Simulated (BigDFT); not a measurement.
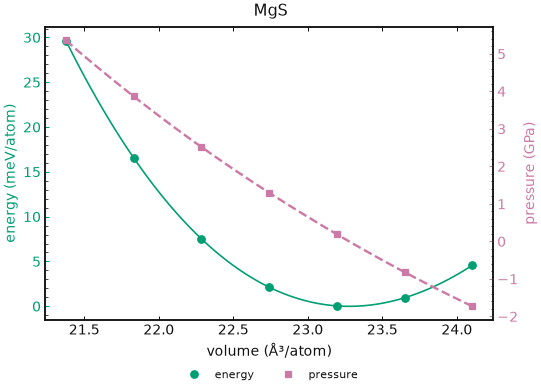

Plotted: energy and pressure against volume for MgS, space group F-43m (No. 216).

Cell as given: a = 4.007 Å, b = 4.007 Å, c = 5.666 Å, α = 90.00°, β = 90.00°, γ = 90.00°; 4 atoms.

Calculation (BigDFT 1.9.6): DFT in wavelets with pseudopotentials, no spin polarisation; energies at scaled volumes of the given cell, shape and fractions fixed, counted from the fit's minimum, third-order Birch-Murnaghan fit. Level: revPBE.

k mesh 4×4×3; occupations fixed; potentials UZH GTH PBE; program settings supercell 0,0,1,m1,1,0,m1,m1,1, grid points 16,16,24.

Give the fitted equation-of-state parameters.

A third-order Birch–Murnaghan fit gives V0 = 23.28 Å³/atom, B0 = 53.1 GPa and B′ = 4.0.

What does the pressure do across the range?

It falls from 5.36 GPa at volume 21.38 Å³/atom to −1.73 GPa at 24.10 Å³/atom, and changes sign near 23.28 Å³/atom.

Note: coarse mesh; potentials made for another functional.

The computed values:

```
volume (Å³/atom)  energy (meV/atom)  pressure (GPa)
           21.38              29.65            5.36
           21.83              16.58            3.87
           22.29               7.53            2.52
           22.74               2.14            1.30
           23.20               0.05            0.19
           23.65               0.96           -0.82
           24.10               4.59           -1.73
```

Timing: the revPBE equation of state behind this took 4.9 min of wall time on one thread of AMD EPYC 9R45 (Zen 5). The command was `OMP_NUM_THREADS=1 bigdft`. The host was shared, so the time is rough.
